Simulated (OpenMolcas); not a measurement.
Cu³⁺: multiconfigurational calculation

Cu³⁺, among 4 point charges of −2.5 e at 2.13 Å, square (D4h), whose field is part of the energies. Computed at this level: state-averaged SS-CASPT2, IPEA shift 0.25, imaginary shift 0.1 hartree, closed shells 3s 3p correlated, active space 8 electrons in the shell 3d, basis ANO-RCC-VTZP, DKH2 scalar Hamiltonian, spin-orbit coupling by RASSI with atomic mean-field integrals (OpenMolcas).

## The input
```
&GATEWAY
Coord
1

Cu 0.0 0.0 0.0
Basis=ANO-RCC-VTZP
Group=XYZ
NoMove
AngMom=0.0 0.0 0.0
AMFI
XField
2 Angstrom 0
2.130000 0.000000 0.000000 -2.500000
0.000000 2.130000 0.000000 -2.500000
&SEWARD
&RASSCF
FileOrb=start.orb
Symmetry=1
Spin=3
nActEl=8 0 0
Inactive=3 6
Ras2=5 0
CIRoot=10 10 1
SDav=10
CIMx=300
Iter=120 100
PrWF=0.3
OrbListing=Nothing
MaxOrb=0
>>> COPY $Project.JobIph JOB001
&RASSCF
FileOrb=start.orb
Symmetry=1
Spin=1
nActEl=8 0 0
Inactive=3 6
Ras2=5 0
CIRoot=15 15 1
SDav=15
CIMx=300
Iter=120 100
PrWF=0.3
OrbListing=Nothing
MaxOrb=0
>>> COPY $Project.JobIph JOB002
&RASSI
NrOfJobIphs=2 10 15
1 2 3 4 5 6 7 8 9 10
1 2 3 4 5 6 7 8 9 10 11 12 13 14 15
IphNames
JOB001
JOB002
EJob
SpinOrbit
DIPRint=1.0
SOCoupling=1000.0
Subsets=2
Property=9
'ANGMOM' 1 'ANGMOM' 2 'ANGMOM' 3 'MLTPL  1' 1 'MLTPL  1' 2 'MLTPL  1' 3
'AMFI' 1 'AMFI' 2 'AMFI' 3
SOProperty=3
'ANGMOM' 1 'ANGMOM' 2 'ANGMOM' 3
>>> COPY JOB001 $Project.JobIph
&CASPT2
Multistate=10 1 2 3 4 5 6 7 8 9 10
NoMult
Frozen=2 3
IPEA=0.25
Imaginary=0.1
MaxIter=60
WThr=0.0 0.3 0.05
PrWF=0.5
NoMix
>>> COPY JOB002 $Project.JobIph
&CASPT2
Multistate=15 1 2 3 4 5 6 7 8 9 10 11 12 13 14 15
NoMult
Frozen=2 3
IPEA=0.25
Imaginary=0.1
MaxIter=60
WThr=0.0 0.3 0.05
PrWF=0.5
NoMix
```

The file start.orb holds starting orbitals from an earlier step. A driver script formed the levels outside the program, from RASSI's spin-orbit matrix and the CASPT2 energies (for multi-state variants, the effective Hamiltonian), averaged over the components of each term or state. The log and the time are those of the CASPT2 step.

Hardware: 1 thread of Arm Neoverse N1, 24 GiB of memory available, shared host.

Run as:
```bash
OMP_NUM_THREADS=1 MOLCAS_MEM=1689 MOLCAS_PROJECT=a pymolcas a.inp > a.log  # once for each step of the input, in one work folder
```

## The program's output (extracts)
```
--- CASPT2 ---
Orbital specifications:
      -----------------------

      Symmetry species                           1   2
                                                ag  au
      Frozen orbitals                            2   3
      Inactive orbitals                          1   3
      Active orbitals                            5   0
      Secondary orbitals                        22  23
      Deleted orbitals                           0   0
      Number of basis functions                 30  29
Type of calculation                        SS-CASPT2
      Fock operator                              state-specific
      IPEA shift                                 0.25
      Real shift                                 0.00
      Imaginary shift                            0.10
      The input orbitals will be transformed to quasi-canonical
Reference energy:       -1658.4571126465
      E2 (Non-variational):      -0.6107061483
      Shift correction:          -0.0000663142
      E2 (Variational):          -0.6107724624
      Total energy:           -1659.0678851089
      Residual norm:              0.0000000628
      Reference weight:           0.94868
      Contributions to the CASPT2 correlation energy
      Active & Virtual Only:         -0.2557256230
      One Inactive Excited:          -0.2697401920
      Two Inactive Excited:          -0.0852403333
Reference energy:       -1658.4571126465
      E2 (Non-variational):      -0.6107061458
      Shift correction:          -0.0000663141
      E2 (Variational):          -0.6107724600
      Total energy:           -1659.0678851065
      Residual norm:              0.0000000628
      Reference weight:           0.94868
      Contributions to the CASPT2 correlation energy
      Active & Virtual Only:         -0.2557256210
      One Inactive Excited:          -0.2697401918
      Two Inactive Excited:          -0.0852403331
::    CASPT2 Root  1     Total energy:  -1659.06788511
::    CASPT2 Root  2     Total energy:  -1659.06788511
::    CASPT2 Root  3     Total energy:  -1659.05632608
::    CASPT2 Root  4     Total energy:  -1659.05842828
::    CASPT2 Root  5     Total energy:  -1659.04801480
::    CASPT2 Root  6     Total energy:  -1659.05292901
::    CASPT2 Root  7     Total energy:  -1659.05292901
::    CASPT2 Root  8     Total energy:  -1658.98958227
::    CASPT2 Root  9     Total energy:  -1658.94938337
::    CASPT2 Root 10     Total energy:  -1658.94938326
--- CASPT2 ---
Orbital specifications:
      -----------------------

      Symmetry species                           1   2
                                                ag  au
      Frozen orbitals                            2   3
      Inactive orbitals                          1   3
      Active orbitals                            5   0
      Secondary orbitals                        22  23
      Deleted orbitals                           0   0
      Number of basis functions                 30  29
Type of calculation                        SS-CASPT2
      Fock operator                              state-specific
      IPEA shift                                 0.25
      Real shift                                 0.00
      Imaginary shift                            0.10
      The input orbitals will be transformed to quasi-canonical
Reference energy:       -1658.3791907727
      E2 (Non-variational):      -0.6260069788
      Shift correction:          -0.0000693666
      E2 (Variational):          -0.6260763454
      Total energy:           -1659.0052671182
      Residual norm:              0.0000000502
      Reference weight:           0.94660
      Contributions to the CASPT2 correlation energy
      Active & Virtual Only:         -0.2637515302
      One Inactive Excited:          -0.2691020420
      Two Inactive Excited:          -0.0931534066
Reference energy:       -1658.3683778105
      E2 (Non-variational):      -0.6270559316
      Shift correction:          -0.0000694945
      E2 (Variational):          -0.6271254261
      Total energy:           -1658.9955032366
      Residual norm:              0.0000000338
      Reference weight:           0.94635
      Contributions to the CASPT2 correlation energy
      Active & Virtual Only:         -0.2634938997
      One Inactive Excited:          -0.2701542559
      Two Inactive Excited:          -0.0934077760
::    CASPT2 Root  1     Total energy:  -1659.00526712
::    CASPT2 Root  2     Total energy:  -1658.99550324
::    CASPT2 Root  3     Total energy:  -1658.99550323
::    CASPT2 Root  4     Total energy:  -1658.98004437
::    CASPT2 Root  5     Total energy:  -1658.97727210
::    CASPT2 Root  6     Total energy:  -1658.97460727
::    CASPT2 Root  7     Total energy:  -1658.97458851
::    CASPT2 Root  8     Total energy:  -1658.94890036
::    CASPT2 Root  9     Total energy:  -1658.94890036
::    CASPT2 Root 10     Total energy:  -1658.92306158
::    CASPT2 Root 11     Total energy:  -1658.92177326
::    CASPT2 Root 12     Total energy:  -1658.90592382
::    CASPT2 Root 13     Total energy:  -1658.90592382
::    CASPT2 Root 14     Total energy:  -1658.90201239
::    CASPT2 Root 15     Total energy:  -1658.77363470
```

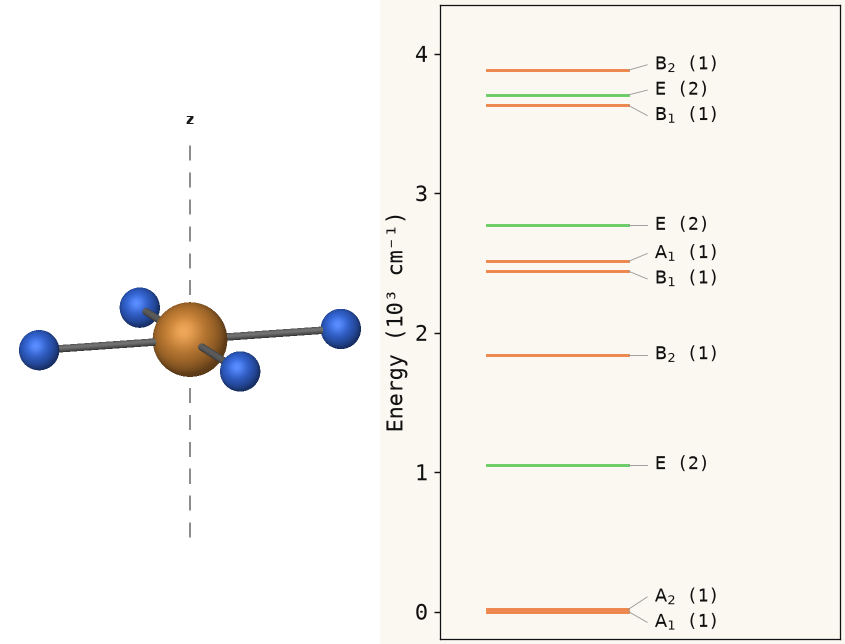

Figure 1. Cu³⁺ (3d⁸) among 4 point charges of −2.5 e at 2.13 Å, arranged as: square (D4h), with its levels. Labels give the representation in O, Td, D4 or D3 as the site allows (double group for half-integer spin) where it could be assigned and, in brackets, the degeneracy; spin-free states, where drawn, share the zero of the spin-orbit levels. The ground level is A₁, non-degenerate, 100 % from states of spin multiplicity 3. The next level lies at 16 cm⁻¹ (A₂).

## Summary

| quantity | value |
| --- | --- |
| outcome | converged |
| energy of the lowest spin-free term | −1659.06789 hartree |
| energy of the lowest spin-orbit level | −1659.07404 hartree |
| CASPT2 correlation energy | −0.6108 hartree |
| largest spread among components of a term | 0.0 cm⁻¹ |
| lowest reference weight | 0.942 |
| wall time | 4.8 s |

## Notes

Caveats: point charges lack covalency, field too small at true ligand charges.
